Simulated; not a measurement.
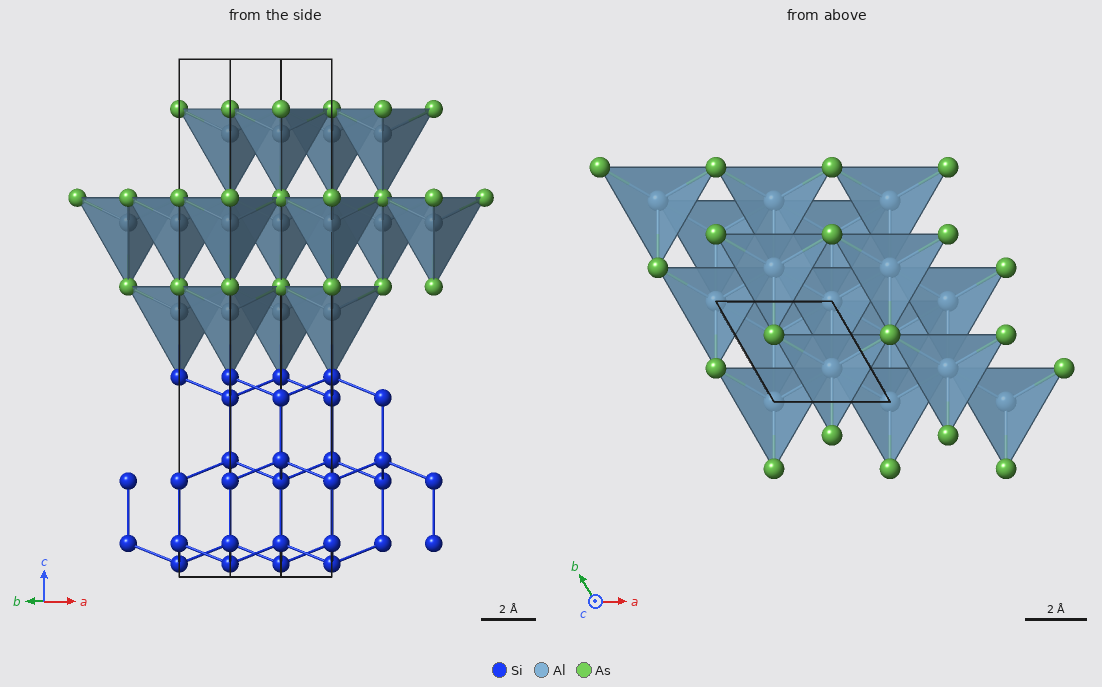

A polyhedral picture of a periodic stack of two materials, seen from the side and from above; the box is the simulation cell in a reduced setting, and 2×2 cells are drawn in the plane (a layer on the cell's face shows at both ends).

> Name the layers and the planes on which they meet.

Si (1 1 1) (Fd-3m, 6 atoms) and AlAs (1 1 1) (F-43m, 6 atoms).

> Give the in-plane cell and the period of the stack.

The in-plane vectors are 3.84 and 3.84 Å long, those of Si, to which AlAs is strained; the stack repeats after 19.5 Å.

The atoms and the stacking vector were relaxed with the program, DFT PBEsol, scalar-relativistic, plane waves, PAW, the in-plane cell held. The two parents, named as they started, are listed structures, not always the stable forms, and thin layers can change their stacking on relaxation.

Run time: the PBEsol cell relaxation behind this (12 atoms in its input) took 4.5 min of wall time on one thread (processor not recorded). The program was a development build.
